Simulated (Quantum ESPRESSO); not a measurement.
# The band structure of CaS

Oldhamite (CaS) in the cubic space group Fm3̄m, with a = 5.686 Å. These bands were taken from a PBE calculation by Quantum ESPRESSO (a plane-wave cutoff of 762 eV). Dots are the computed points. Zero is the top of the valence band.

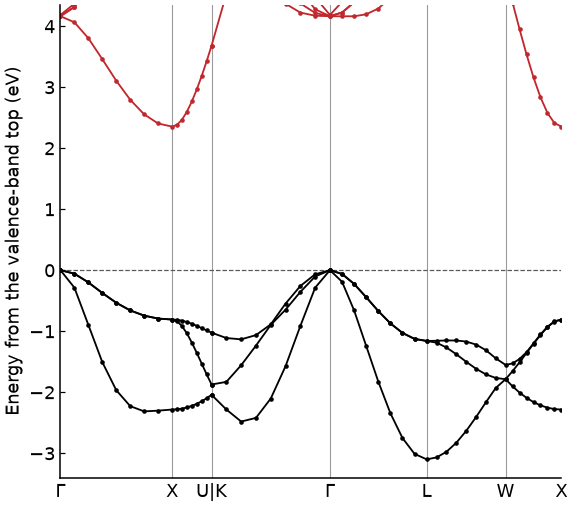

On the lines shown, the highest filled state is at Γ, the lowest empty one at X. The gap between them is 2.35 eV and indirect; the smallest vertical gap is 3.16 eV, at X. The top valence bands (3 of them) reach down to −3.1 eV. PBE as a rule gives too small a gap, so the measured one is probably larger.

Measured cost of this study's runs, whether or not they are used above (Quantum ESPRESSO's pw.x, PBE, CaS, 2 atoms, cutoff 56 Ry), all on 4 MPI ranks of Arm Neoverse V2, shared host:

| run | k-mesh | wall time |
| --- | --- | --- |
| SCF | 6×6×6 | 3.4 s |
| bands at fixed density | – | 3.6 s |

Each time is that of one step. Some steps read the files of earlier runs, which need not all be listed here.

[This study's Quantum ESPRESSO runs used version 7.5.]
